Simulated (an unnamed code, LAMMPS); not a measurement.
# Glassy 48SiO2-26Al2O3-13ZnO-13CaO (mol %) (150 atoms): a short ab initio trajectory

Wanted: a short trajectory of glassy 48SiO2-26Al2O3-13ZnO-13CaO (mol %) (150 atoms) with its pair distributions.

Main program and level: unnamed code; Kohn-Sham DFT, PBE, PAW (set soft_2), plane waves.

## (1) Set-up

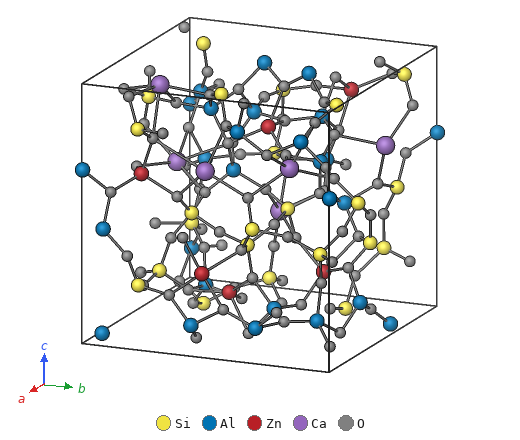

The cell as given, slightly off an axis (silicon yellow, aluminium blue, zinc red, calcium purple, oxygen grey). Bonds to atoms that aren't drawn are left out. Some periodic images of atoms are drawn too.

The cell holds 150 atoms: 22 Si, 24 Al, 6 Zn, 6 Ca and 92 O. Its edges and angles: a = 12.309 Å, b = 12.309 Å, c = 12.309 Å, α = 90.0°, β = 90.0°, γ = 90.0°. 150 atoms (22 Si, 24 Al, 6 Zn, 6 Ca, 92 O) placed at random at 2.84 g/cm³, melted at 4000 K for 10 ps at fixed volume with the Morse and Coulomb pair potential with partial charges (Pedone, Malavasi, Menziani, Cormack and Segre, J. Phys. Chem. B 110, 11780 (2006)). Quenched from 4000 K to 300 K at 20 K/ps and fixed volume, held 10 ps at zero pressure.

Before any run, some limits are plain. The quench rate of 20 K/ps far exceeds what a furnace or splat quench reaches, so expect more defects and frozen-in strain than in a real sample. The network of bonds at the start is that of the classical potential that made the cell. The Brillouin zone is sampled at Γ only, in a cell whose shortest periodic width is 12 Å.

## (2) How the cell was made

A classical potential makes the cell.

This step: classical MD, Morse and Coulomb pair potential with partial charges (Pedone, Malavasi, Menziani, Cormack and Segre, J. Phys. Chem. B 110, 11780 (2006)) (LAMMPS 22 Jul 2025 - Update 4).

in.lmp

```
# melt-quench of Si22Al24Zn6Ca6O92
units metal
atom_style charge
boundary p p p
region box block 0 12.5413 0 12.5413 0 12.5413
create_box 5 box
mass 1 28.0850   # Si
mass 2 26.9815   # Al
mass 3 65.3800   # Zn
mass 4 40.0780   # Ca
mass 5 15.9990   # O
create_atoms 1 random 22 780751 NULL overlap 1.5 maxtry 2000
create_atoms 2 random 24 780758 NULL overlap 1.5 maxtry 2000
create_atoms 3 random 6 780765 NULL overlap 1.5 maxtry 2000
create_atoms 4 random 6 780772 NULL overlap 1.5 maxtry 2000
create_atoms 5 random 92 780779 NULL overlap 1.5 maxtry 2000
pair_style hybrid/overlay pedone 5.5 coul/long 8.0
pair_coeff * * coul/long
pair_coeff 1 5 pedone 0.340554 2.006700 2.100000 1   # Si-O
pair_coeff 2 5 pedone 0.361581 1.900442 2.164818 0.9   # Al-O
pair_coeff 3 5 pedone 0.001221 3.150679 2.851850 1   # Zn-O
pair_coeff 4 5 pedone 0.030211 2.241334 2.923245 5   # Ca-O
pair_coeff 5 5 pedone 0.042395 1.379316 3.618701 22   # O-O
set type 1 charge 2.4
set type 2 charge 1.8
set type 3 charge 1.2
set type 4 charge 1.2
set type 5 charge -1.2
kspace_style pppm 1.0e-4
neigh_modify delay 0 every 1 check yes
thermo_style custom step time temp pe press density
thermo_modify norm yes
timestep 0.002
thermo 100
# [... 15 lines left out ...]
fix md all nvt temp 4000 300 0.2
run 92500 post no
unfix md
thermo 1666
fix md all npt temp 300 300 0.2 iso 0 0 2
run 5000 post no
unfix md
write_dump all custom glass.dump id type xs ys zs modify sort id
```

Started as:

```
lmp -in in.lmp -log none -nocite
```

Numbers of over 12 decimals in the logs are rounded to 6 here.

What it wrote:

```text
LAMMPS (22 Jul 2025 - Update 4)
Created orthogonal box = (0 0 0) to (12.5413 12.5413 12.5413)
Created 22 atoms
Created 24 atoms
Created 6 atoms
Created 6 atoms
Created 92 atoms
PPPM initialization ...
  G vector (1/distance) = 0.38991356
  grid = 15 15 15
  estimated relative force accuracy = 3.8673982e-05
   Step          Time           Temp          PotEng         Press         Density
         0   0              0             -1.6393257      662867.27      2.8370165
       100   0.2            0             -14.316528     -21082.52       2.8370165
       117   0.234          0             -14.350319     -37470.89       2.8370165
Minimization stats:
  Stopping criterion = energy tolerance
  Energy initial, next-to-last, final =
     -1.63932572142682  -14.3493664249462  -14.3503188281748
  Force two-norm initial, final = 391.48105 2.2687781
  Iterations, force evaluations = 117 158
   Step          Time           Temp          PotEng         Press         Density
         0   0              4000          -14.350319      4245.0784      2.8370165
       500   1              2019.5366     -14.128097      3468.0467      2.8370165
      1000   2              2176.0941     -14.12751       6823.0274      2.8370165
   Step          Time           Temp          PotEng         Press         Density
      1000   2              2176.0941     -14.12751       6823.0274      2.8370165
      1666   3.332          4077.3059     -13.67542      -3235.5986      2.8370165
      2499   4.998          3970.2121     -13.775583      13190.169      2.8370165
      3332   6.664          4082.1273     -13.814458      35756.4        2.8370165
      4165   8.33           3747.9809     -13.782567      37091.967      2.8370165
      4998   9.996          4021.5279     -13.779949      36.281585      2.8370165
[... 2 lines left out ...]
   Step          Time           Temp          PotEng         Press         Density
[... 12 lines left out ...]
   Step          Time           Temp          PotEng         Press         Density
[... 1 line left out ...]
     99960   199.92         275.94855     -14.439302     -2591.8084      3.0305445
    101626   203.252        308.5707      -14.440641     -4476.3326      3.0305907
    103292   206.584        322.11003     -14.443796      6040.7841      3.0243794
    103500   207            297.24467     -14.443552     -1216.536       3.0009809
```

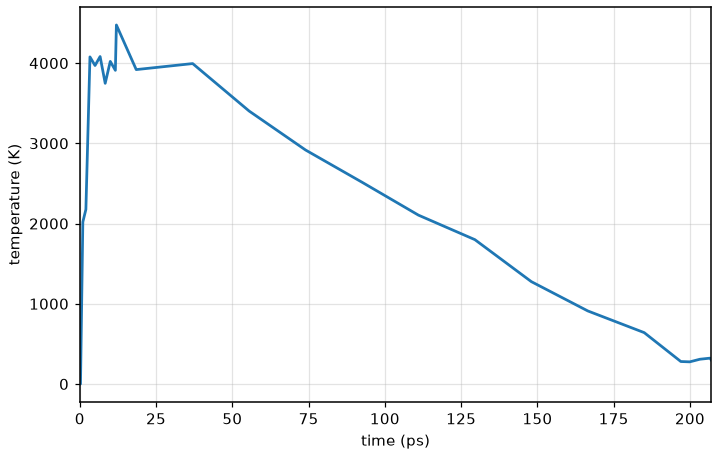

Temperature, plotted against time.

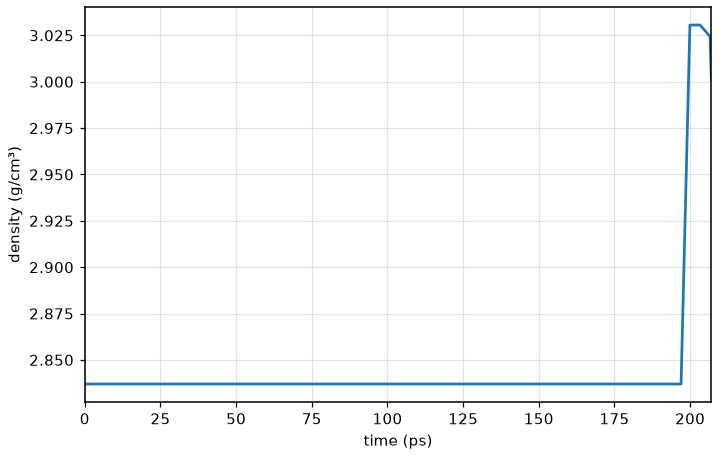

Density against time.

## (3) Single point at the start

The forces at the start show how far the geometry lies from a minimum of this functional.

input.yaml

```yaml
crystal:
  lattice:
    - [12.3086, 0.0, 0.0]
    - [0.0, 12.3086, 0.0]
    - [0.0, 0.0, 12.3086]
  atoms:
    - { symbol: Si, position: [0.13777, 0.92918, 0.91975] }
    - { symbol: Si, position: [0.46556, 0.93378, 0.35526] }
    - { symbol: Si, position: [0.67413, 0.30246, 0.45328] }
    - { symbol: Si, position: [0.90369, 0.64699, 0.48653] }
    - { symbol: Si, position: [0.69407, 0.18024, 0.22328] }
    - { symbol: Si, position: [0.7485, 0.45412, 0.94642] }
    - { symbol: Si, position: [0.72714, 0.55069, 0.37132] }
    - { symbol: Si, position: [0.31146, 0.19133, 0.00088] }
    - { symbol: Si, position: [0.14029, 0.90069, 0.4828] }
    - { symbol: Si, position: [0.51331, 0.05794, 0.83288] }
    - { symbol: Si, position: [0.247, 0.73852, 0.02539] }
    - { symbol: Si, position: [0.62922, 0.956, 0.55212] }
    - { symbol: Si, position: [0.10218, 0.83094, 0.23214] }
    - { symbol: Si, position: [0.35126, 0.1615, 0.31668] }
    - { symbol: Si, position: [0.20371, 0.41194, 0.09541] }
    - { symbol: Si, position: [0.94404, 0.20123, 0.83311] }
    - { symbol: Si, position: [0.94515, 0.20418, 0.23352] }
    - { symbol: Si, position: [0.08086, 0.37795, 0.54076] }
    - { symbol: Si, position: [0.82445, 0.88752, 0.39683] }
    - { symbol: Si, position: [0.07067, 0.40891, 0.78597] }
    - { symbol: Si, position: [0.6704, 0.88682, 0.93252] }
    - { symbol: Si, position: [0.50139, 0.61541, 0.46001] }
    - { symbol: Al, position: [0.48748, 0.38992, 0.58153] }
    - { symbol: Al, position: [0.58561, 0.94494, 0.15728] }
    - { symbol: Al, position: [0.29277, 0.66426, 0.7686] }
    - { symbol: Al, position: [0.90869, 0.84589, 0.84648] }
    - { symbol: Al, position: [0.00067, 0.00291, 0.66898] }
    - { symbol: Al, position: [0.15863, 0.62335, 0.56349] }
    - { symbol: Al, position: [0.19215, 0.1285, 0.77979] }
    - { symbol: Al, position: [0.15914, 0.07679, 0.1621] }
    - { symbol: Al, position: [0.35743, 0.96852, 0.01929] }
    - { symbol: Al, position: [0.9558, 0.42194, 0.10515] }
    [... 112 atom lines left out ...]
    - { symbol: O, position: [0.858, 0.77159, 0.45973] }
    - { symbol: O, position: [0.25487, 0.65717, 0.47032] }
    - { symbol: O, position: [0.16933, 0.47178, 0.55172] }
    - { symbol: O, position: [0.36878, 0.72918, 0.0545] }
    - { symbol: O, position: [0.37064, 0.84479, 0.34626] }
    - { symbol: O, position: [0.99646, 0.40664, 0.45214] }
kpoints:
  mp_grid: { grid: [1, 1, 1] }
hamiltonian:
  xc: pbe
scf:
  occupations: { method: fermi_dirac, width: 0.078 }
output:
  forces: true
```

Started as:

```
dft run input.yaml --threads 4 --pin off --max-ram 8192MiB --backend cpu --events-out ev --progress --plain --runs-dir out
```

What it wrote:

```text
Engine: dft, aarch64-unknown-linux-gnu
Pseudopotentials: kind: paw
Pseudopotential: Si, paw, valence charge 4, recommended cutoff 420 eV (normal), Si.paw
Pseudopotential: Al, paw, valence charge 3, recommended cutoff 420 eV (normal), Al.paw
Pseudopotential: Zn, paw, valence charge 12, recommended cutoff 420 eV (normal), Zn.paw
Pseudopotential: Ca, paw, valence charge 10, recommended cutoff 420 eV (normal), Ca.paw
Pseudopotential: O, paw, valence charge 6, recommended cutoff 420 eV (normal), O.paw
[... 5 lines on functional and potentials left out ...]
Crystal: 150 atoms, lattice volume = 1864.773 Å³
Basis set: ecut = 420 eV, 36377 PW (Γ), exchange–correlation on 180×180×180 points (8 copies of the dense FFT grid, shifted against one another)
Bands: 572, of which v1, the nominal top of the filled ones, is band 422 counted from 1 (421 counted from 0)
Symmetry: 1 space group operations
Space group: P1 (ITA 1), of the structure as read, at distance tolerance 1.2e-4 Å
k-points: 1
[... 11 lines on functional and potentials left out ...]
Initial density: superposition of atomic densities (neutral atoms: chi_scale 0, normalization atom), corrected by the library's trained network
Initial wavefunctions: pseudopotential atomic-orbital guess
Functional: x = pbe(κ = 0.804, μ = 0.219515), c = pbe(β = 0.066725)
SCF iter   1: F=—  HF=-110071.289518 eV  |F-HF|=—  |Δ(HF+E_count)|=         —  Δρ=2.25e-3  dr2=1.39e-1  ethr=1.77e-3  ⟨swp⟩=7.0  Hψ=2790  notcnv=0  defer=113
preconditioner: auto → Resta (q_TF=auto, 2.391 Å⁻¹)  ε∞=3.6  [insulator: Δε(μ)=2.722 eV  Ē_g=15.454 eV  σ=0.078 eV  W_gap=1.00  n_scr=436 (ndim 8)  ℏωp=24.8 eV  f_vac=0.087  D(μ)=0.00/eV (n_scr^D=0)  ε∞_Penn≈3.6]
SCF iter   2: F=—  HF=-110071.293250 eV  |F-HF|=—  |Δ(HF+E_count)|=   3.73e-3  Δρ=1.22e-3  dr2=3.46e-2  ethr=1.65e-5  ⟨swp⟩=2.0  Hψ=943  notcnv=0  defer=119
SCF iter   3: F=—  HF=-110071.295526 eV  |F-HF|=—  |Δ(HF+E_count)|=   2.28e-3  Δρ=5.49e-4  dr2=9.58e-3  ethr=4.10e-6  ⟨swp⟩=2.0  Hψ=736  notcnv=0  defer=36
automatic band count: iteration 3 solves 489 bands in place of 572: the levels show a gap, and the empty bands left out lie too high to hold charge; the band table lists the bands solved (type scf.n_extra_bands for more)
SCF iter   4: F=—  HF=-110071.295179 eV  |F-HF|=—  |Δ(HF+E_count)|=   3.47e-4  Δρ=1.97e-4  dr2=9.57e-4  ethr=1.14e-6  ⟨swp⟩=2.0  Hψ=724  notcnv=0  defer=36
SCF iter   5: F=—  HF=-110071.295159 eV  |F-HF|=—  |Δ(HF+E_count)|=   2.00e-5  Δρ=1.15e-4  dr2=2.50e-4  ethr=1.13e-7  ⟨swp⟩=2.0  Hψ=738  notcnv=0  defer=36
SCF iter   6: F=—  HF=-110071.295168 eV  |F-HF|=—  |Δ(HF+E_count)|=   9.46e-6  Δρ=5.65e-5  dr2=4.72e-5  ethr=2.96e-8  ⟨swp⟩=2.0  Hψ=846  notcnv=0  defer=36
SCF iter   7: F=—  HF=-110071.299437 eV  |F-HF|=—  |Δ(HF+E_count)|=   4.27e-3  Δρ=1.80e-5  dr2=5.63e-6  ethr=5.59e-9  ⟨swp⟩=3.0  Hψ=899  notcnv=0  defer=38
SCF iter   8: F=—  HF=-110071.299440 eV  |F-HF|=—  |Δ(HF+E_count)|=   2.80e-6  Δρ=9.56e-6  dr2=1.65e-6  ethr=6.67e-10  ⟨swp⟩=2.0  Hψ=846  notcnv=0  defer=38
SCF iter   9: F=—  HF=-110071.299441 eV  |F-HF|=—  |Δ(HF+E_count)|=   8.77e-7  Δρ=2.81e-6  dr2=1.48e-7  ethr=1.95e-10  ⟨swp⟩=2.0  Hψ=762  notcnv=0  defer=38
SCF iter  10: F=-110071.299441 eV  HF=-110071.299441 eV  |F-HF|=1.10e-8  |Δ(HF+E_count)|=   1.00e-7  Δρ=1.75e-6  dr2=4.74e-8  ethr=1.18e-11  ⟨swp⟩=4.0  Hψ=1638  notcnv=0
SCF 1 converged in 10 iterations: F = -110071.299441 eV  dr2 = 4.74e-8
  greatest PAW one-centre occupation: 0.995 electrons in one spin orbital (limit 2), on the Ca atom at site 56 (counted from 0), in its partial waves of l = 0
SCF converged after 10 iterations
Free energy (F): -110071.299441 eV
Harris-Foulkes:  -110071.299441 eV  (|F-HF|=1.10e-8)
Internal energy: -110071.299441 eV  (E = F + TS)
E sigma→0 (E₀):  -110071.299441 eV
Entropy (-TS):   -0.000000 eV (-0.000 meV/atom)
Fermi energy:    6.587565 eV
--- Per-component energies (eV) ---
  E_band       = -2884.697292
  E_kinetic    = 20528.771807
  E_local      = -60317.120962  (includes V_loc(G=0)·N_el)
  E_nonlocal   = 9321.413248
  E_hartree    = 22897.647536
  E_xc         = -10700.425061
  E_vxc        = -11852.269290  (∫ρ·V_xc dr)
  E_paw        = -53288.462740  (= ΣΔE_a)
  E_vpaw       = -6361.015890  (= ΣTr[D̂ρ^β])
  E_aug_tail   = 0.232459  (compensation charges beyond the density's cutoff)
  E_ewald      = -38513.355728
  E_smearing   = -0.000000  (= −TS)
  E_closure    = -0.000000  (closes the sum)
  Σ components = -110071.299441   (vs F -110071.299441, Δ=0.00e0)
--- Forces (eV/Å), atoms counted from 1 ---
  atom   1  Si    -0.85317513    -4.21685365     0.99554084
  atom   2  Si     0.91909094    -0.54523349     1.06223866
  atom   3  Si     1.55222752     0.97353688    -2.71603715
  atom   4  Si    -1.56790251     2.24575753     0.89984967
  atom   5  Si    -0.63911442    -1.12240214     2.30451159
  atom   6  Si     2.78423095    -0.78019285     2.48440100
  atom   7  Si    -6.30349724    -2.07591209    -0.17317569
  atom   8  Si    -0.63206304     1.24304549     0.88779989
  atom   9  Si    -1.34299194     2.27390776     1.18568256
  atom  10  Si    -1.43379347    -2.13697923     0.00830311
  atom  11  Si    -1.03127516     0.87752634    -0.31355196
  atom  12  Si     0.32340627     1.35623268    -0.16438401
  atom  13  Si     1.89694504    -1.41199166    -0.02132778
  atom  14  Si     1.92039396    -0.15356514    -1.36464817
[...]
atom 149  O     -0.40261522    -1.05093326    -1.13860846
  atom 150  O     -2.11885036     0.93385195    -3.12838620
  max |Σ_I F_I| component: 1.20e-4 eV/Å
```

It took 26 s on 4 threads of Arm Neoverse V2, shared host; peak memory 3 GiB.

In the SCF lines HF is the Harris–Foulkes energy and dr2 the Hartree energy of the density residual, in eV; the loop may stop once dr2 is under the threshold and the program's other checks hold. Hψ counts applications of the Hamiltonian.

The run gave:

```
free energy            : -110071.2994 eV
free energy per atom   : -733.8087 eV/atom
SCF cycles             : 10
r.m.s. force component : 1.362 eV/Å
longest force          : 6.735 eV/Å
Fermi energy           : 6.588 eV
```

The r.m.s. force component of 1.4 eV/Å sets the starting point.

Length of the force by element:

```tsv
element	coordination	atoms	mean length of the force (eV/Å)	spread	least	most
Al	all	24	1.71	0.750	0.504	3.21
Ca	all	6	0.972	0.181	0.647	1.17
O	all	92	2.02	1.21	0.223	6.74
Si	all	22	2.94	1.30	1.35	6.64
Zn	all	6	1.03	0.43	0.211	1.66
```

(Continued in part 2 of 3.)

[Logs are printed without paths, hosts, clocks, repeated set-up lines and the standing remarks that a program may print on its own settings, such as how far it seeks lower states.]

[Hosts, paths, dates, database ids (printed as entryN), source tags and the programs' standing remarks are cut or masked in the printed files.]
